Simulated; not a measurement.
**Second-order optical response of AgI**

How strongly does AgI double the frequency of light? The cell comes from an older database entry, whose edges can differ from later determinations, mostly by under a per cent.

Main program and level: unnamed code; DFT, PBE, plane-wave PAW, default files, scalar-relativistic, independent-particle optical response without local fields.

The database entry behind the starting cell differs from later determinations by our own check (about 0.3 % short), so it need not match the best structure at ambient conditions.

## (1) Starting point

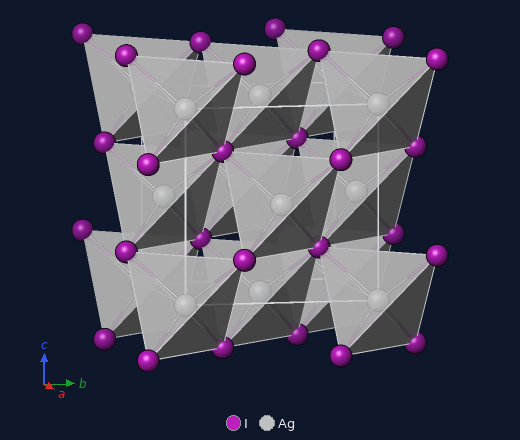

The cell as given, slightly off an axis (iodine pink, silver light grey). This picture shows the conventional cell, with its axes. Some periodic images of atoms are drawn too.

## (2) Ground state and bands

The self-consistent density comes first; it also tells whether there is a gap, which decides the occupations and the need for a Drude term.

This step: DFT, PBE, plane-wave PAW, default files, scalar-relativistic, ground state.

Input file input.yaml:

```yaml
crystal:
  lattice:
    - [0.0, 3.2365, 3.2365]
    - [3.2365, 0.0, 3.2365]
    - [3.2365, 3.2365, 0.0]
  atoms:
    - { symbol: I, position: [0.75, 0.75, 0.75] }
    - { symbol: Ag, position: [0.0, 0.0, 0.0] }
kpoints:
  mp_grid: { grid: [6, 6, 6] }
  band_path:
    path:
      - [[0.0, 0.0, 0.0], [0.5, 0.0, 0.5], [0.5, 0.25, 0.75], [0.375, 0.375, 0.75], [0.0, 0.0, 0.0], [0.5, 0.5, 0.5], [0.625, 0.25, 0.625], [0.5, 0.25, 0.75], [0.5, 0.5, 0.5], [0.375, 0.375, 0.75]]
      - [[0.625, 0.25, 0.625], [0.5, 0.0, 0.5]]
    npoints: 6
scf:
  occupations: { method: fermi_dirac, width: 0.05 }
  n_extra_bands: 6
hamiltonian:
  xc: pbe
  pseudopotentials: { kind: paw }
output:
  forces: true
  stress: true
  populations: true
  write_bands: true
  write_density: true
  write_potential: true
  elf: true
  volumetric_format: npy
```

On the command line:

```bash
$ dft run input.yaml --threads 4 --pin off --max-ram 8192MiB --backend cpu --events-out ev --progress --plain --runs-dir out
```

Numbers of over 12 decimals in the logs are rounded to 6 here.

What it wrote:

```text
[...]
Crystal: 2 atoms, lattice volume = 67.804 Å³
Basis set: ecut = 420 eV, 1363 PW (Γ), exchange–correlation on 64×64×64 points (8 copies of the dense FFT grid, shifted against one another)
Bands: 24, of which v1, the nominal top of the filled ones, is band 18 counted from 1 (17 counted from 0)
[...]
Space group: F-43m (ITA 216), of the structure as read, at distance tolerance 4.1e-5 Å
k-points: 16 of 216 (time reversal used)
[...]
preconditioner: auto → none  [insulator: Δε(μ)=1.337 eV  Ē_g=11.066 eV  σ=0.050 eV  W_gap=1.00  n_scr=14 (ndim 8)  ℏωp=19.1 eV  f_vac=0.216  D(μ)=0.00/eV (n_scr^D=0)  ε∞_Penn≈4.0]
[...]
SCF 1 converged in 6 iterations: F = -15103.973895 eV  dr2 = 8.86e-9
[...]
SCF converged after 6 iterations
Free energy (F): -15103.973895 eV
[...]
Fermi energy:    7.657890 eV
[...]
```

Run time: 1.3 s. Hardware: 4 threads of Intel Xeon Platinum 8559C (Emerald Rapids), shared host; peak memory 0.6 GiB; 4.2 s of CPU time.

This step gave:

```
free energy                  : -15103.9739 eV
Fermi energy                 : 7.658 eV
gap by band count            : 1.339 eV
electrons                    : 36
symmetry operations          : 24
pressure                     : 2.242 GPa
volume                       : 67.80 Å³
gap on the path              : 1.339 eV
least direct gap on the path : 1.339 eV
```

There is a gap, 1.34 eV on the path. The cell is left with a pressure of 2.2 GPa, as it stands unrelaxed at this level.

## (3) Spectrum

The spectrum is a sum over vertical transitions between filled and empty bands at the fixed density, so many empty bands are needed.

This step: DFT, PBE, plane-wave PAW, default files, scalar-relativistic, independent-particle optical response without local fields.

input.yaml, the sections that differ from step 2:

```yaml
kpoints:
  mp_grid: { grid: [6, 6, 6] }
scf:
  occupations: { method: fixed }
output:
  optics:
    e_range: [0, 20]
    de: 0.05
    sigma: 0.15
    nscf_kmesh: { grid: [8, 8, 8] }
    bands: { spectra_wanted_up_to: 20 }
# crystal, hamiltonian: as in step 2
```

What it wrote:

```text
[...]
Crystal: 2 atoms, lattice volume = 67.804 Å³
Basis set: ecut = 420 eV, 1363 PW (Γ)
Bands: 22, of which v1, the nominal top of the filled ones, is band 18 counted from 1 (17 counted from 0)
Symmetry: 24 space group operations
[...]
k-points: 16 of 216 (time reversal used)
[...]
SCF iter   1: F=—  HF=-15103.973778 eV  |F-HF|=—  |Δ(HF+E_count)|=         —  Δρ=9.19e-4  dr2=1.05e-3  ethr=1.77e-3  ⟨swp⟩=5.3  Hψ=1444  notcnv=0  defer=27
[...]
SCF iter   8: F=-15103.973897 eV  HF=-15103.973897 eV  |F-HF|=3.64e-12  |Δ(HF+E_count)|=  8.37e-10  Δρ=8.69e-8  dr2=5.04e-12  ethr=1.00e-12  ⟨swp⟩=7.0  Hψ=1455  notcnv=0
SCF 1 converged in 8 iterations: F = -15103.973897 eV  dr2 = 5.04e-12
[...]
NSCF: frozen V_eff on 29 k-points
output.optics: what the bands over the 50 summed would add to eps1, eps2 and the energy-loss function is held between a lower and an upper bound (8 Lanczos steps). eps1, eps2 and their loss function (loss_summed_bands) are given on every row as the summed bands alone make them. Along an axis, on a row where the two bounds hold the loss function to about 1 % of the greater of itself and 0.5 % of |1/eps|, its cell (loss_completed) is given, with the completed eps1 and eps2 that it is formed of (a cell that is left empty reads nan in the table and null in the record). The two bounds hold it so along every axis on all 401 rows up to 20.000 eV. [rest of the remark cut]
SCF converged after 8 iterations
Free energy (F): -15103.973897 eV
[...]
Internal energy: -15103.973897 eV  (E = F + TS)
E sigma→0 (E₀):  -15103.973897 eV
Fermi energy:    6.957864 eV
[...]
--- Band table (eV; the first three rows and the last of 16) ---
  k-point 0: bands = [... 14 lower, 3.8451, 6.9579, 6.9579, 6.9579, 8.2968, 12.7087, 12.7087, 12.7087]
  k-point 1: bands = [... 14 lower, 3.8400, 5.9151, 6.7676, 6.7676, 9.1877, 12.4596, 12.9903, 12.9903]
  k-point 2: bands = [... 14 lower, 3.8531, 4.6164, 6.4034, 6.4034, 9.7030, 13.2328, 13.2328, 13.2657]
  k-point 15: bands = [... 14 lower, 4.1035, 4.1039, 4.8780, 5.2685, 11.4444, 11.5125, 14.2752, 14.4346]
```

Elapsed: 8.6 s, on 4 threads; peak memory 0.96 GiB; 31 s of CPU time.

Numbers from this step:

| Property | Result |
| --- | --- |
| electronic dielectric constant ε∞, mean over x, y and z (by symmetry where fewer were run) | 5.760 |
| absorption onset, first axis (α over 10⁴ cm⁻¹, or the direct gap if that lies higher) | 1.383 eV |
| main peak of Im epsilon, first axis | 5.436 eV |
| photocurrent from vertical transitions in a film 500 nm thick on a perfect mirror (two passes), AM1.5G, no front reflection, all carriers collected | 32.55 mA/cm² |
| least direct gap on the mesh | 1.339 eV |
| bands summed | 50 |
| spectra valid up to | 29.57 eV |
| program's estimate of the k-sum error in Im epsilon | 0.09 % |
| electrons in the f-sum | 21.53 |

The Im ε, any direction has structure finer than the step of the table below, so its rows give means over 1 eV, whole bins alone (the curve runs from 0 to 20 eV). Peaks (eV: height): 5.5: 9.75, 6.5: 9.58.

Im ε, any direction against photon energy; means over each step:

```csv
photon energy (eV),"Im ε, any direction"
1,0.0942
2,1.11
3,2.15
4,3.55
5,5.03
6,6.72
7,7.74
8,4.69
9,2.37
10,2.15
11,1.42
12,1.00
13,0.874
14,0.942
15,1.15
16,0.857
17,0.690
18,0.587
19,0.566
```

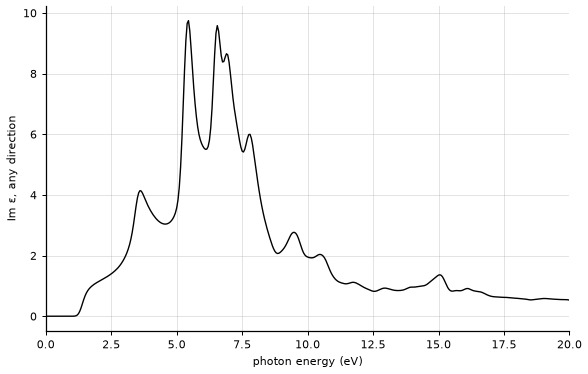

Im ε, any direction, plotted against photon energy.

## (4) Second-order susceptibility

Perturbation theory gives the static χ(2) as a third derivative of the energy, with local fields and without empty bands; it vanishes with a centre of inversion.

This step: DFT, PBE, plane-wave PAW, default files, scalar-relativistic, static second-order response by perturbation theory.

input.yaml, the sections that differ from step 3:

```yaml
dielectric:
  raman: true
# crystal, kpoints, scf, hamiltonian: as in step 3
# output: removed
```

What it wrote:

```text
[...]
Crystal: 2 atoms, lattice volume = 67.804 Å³
Basis set: ecut = 420 eV, 1363 PW (Γ), exchange–correlation on 64×64×64 points (8 copies of the dense FFT grid, shifted against one another)
Bands: 22, of which v1, the nominal top of the filled ones, is band 18 counted from 1 (17 counted from 0)
[...]
k-points: 46 of 216 (irreducible under 4 space group operations, time reversal used)
[...]
SCF 1 converged in 8 iterations: F = -15103.973895 eV  dr2 = 4.84e-12
[...]
DFPT response loops at Γ: preconditioner auto → none (the input reference at scf.mixing.eps_inf says where Resta's filter doesn't serve); β = 0.50; Broyden in place of MSR1
[...]
Bands: 19, of which v1, the nominal top of the filled ones, is band 18 counted from 1 (17 counted from 0)
k-points: 60
[...]
SCF 1 converged in 6 iterations: F = -15103.971243 eV  dr2 = 1.74e-11
[...]
SCF converged after 8 iterations
Free energy (F): -15103.973895 eV
[...]
Fermi energy:    6.957863 eV
[...]
ε∞ (high-frequency dielectric tensor):
[...]
solved inside a basis spanned on kpoints, on 8×8×8 k-points transformed towards the longest dipole: ε∞ is read to err by 1.5e-2, Z* by 2.0e-2 e (field_mesh: kpoints solves on kpoints); Z* is corrected for what the basis lacks
[...]
```

It took 57 s on 4 threads; peak memory 1.3 GiB; 3.6 min of CPU time.

This step gave:

```
largest chi(2) component at low energy : 14.19 pm/V
```

Static second-order susceptibility; symmetry ties some of these components together. Chi2, by row:

| component | χ(2) (pm/V) | d (pm/V) |
| --- | --- | --- |
| xyz | -14.19 | -7.1 |

## (5) Results

```json
{
 "gap on the path": "1.34 eV",
 "least direct gap on the path": "1.34 eV",
 "electronic dielectric constant ε∞, mean over x, y and z (by symmetry where fewer were run) (independent particles)": "5.76",
 "absorption onset, first axis (α over 10⁴ cm⁻¹, or the direct gap if that lies higher)": "1.38 eV",
 "main peak of Im epsilon, first axis": "5.44 eV",
 "photocurrent from vertical transitions in a film 500 nm thick on a perfect mirror (two passes), AM1.5G, no front reflection, all carriers collected": "32.6 mA/cm²",
 "largest chi(2) component at low energy (second-order susceptibility)": "14.2 pm/V"
}
```

In words: The largest component at low energy is 14.2 pm/V. In the base spectrum excitons and phonon-assisted transitions are missing, and so are local fields; PBE gaps are as a rule too small, which pulls the onset down and ε∞ up. In the base run ε includes the program's bounded estimate of what the bands above those summed add. Spin-orbit coupling is left out although heavy atoms are present.

[Logs are printed without paths, hosts, clocks, repeated set-up lines and the standing remarks that a program may print on its own settings, such as how far it seeks lower states.]

[Hosts, paths, dates, database ids (printed as entryN), source tags and the programs' standing remarks are cut or masked in the printed files.]
